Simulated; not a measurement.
# Neighbours in KMgF₃, shell by shell

KMgF₃ (space group Pm3̄m, No. 221), with a = 4.054 Å. This is the relaxed structure, by PBE.

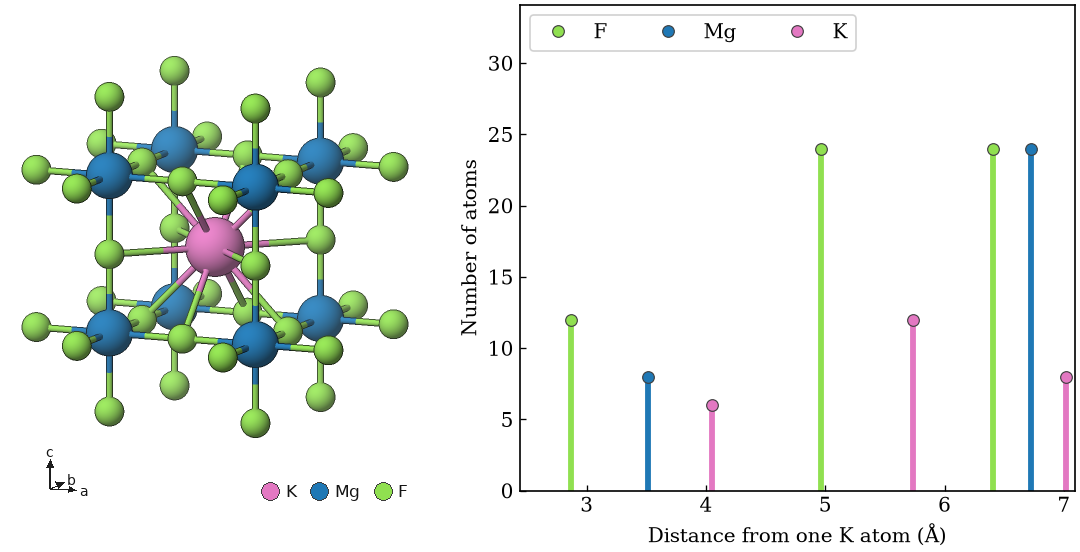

Counting outward from one K, the atoms come in shells: 12 F at 2.87 Å, 8 Mg at 3.51 Å, 6 K at 4.05 Å and 24 F at 4.96 Å. A pair distribution function has its peaks at these distances, each broadened by the atoms' motion. The nearest other K atoms lie 4.05 Å away, 1.41 times as far as the first shell.

| distance (Å) | element | atoms |
| --- | --- | --- |
| 2.867 | F | 12 |
| 3.511 | Mg | 8 |
| 4.054 | K | 6 |
| 4.965 | F | 24 |
| 5.733 | K | 12 |
| 6.410 | F | 24 |
| 6.723 | Mg | 24 |
| 7.021 | K | 8 |

Measured cost: 6.2 s on 2 threads of Arm Neoverse V2, shared host (cell relaxation, PBE, KMgF3, 5 atoms, k-mesh 7×7×7, cutoff 420 eV).
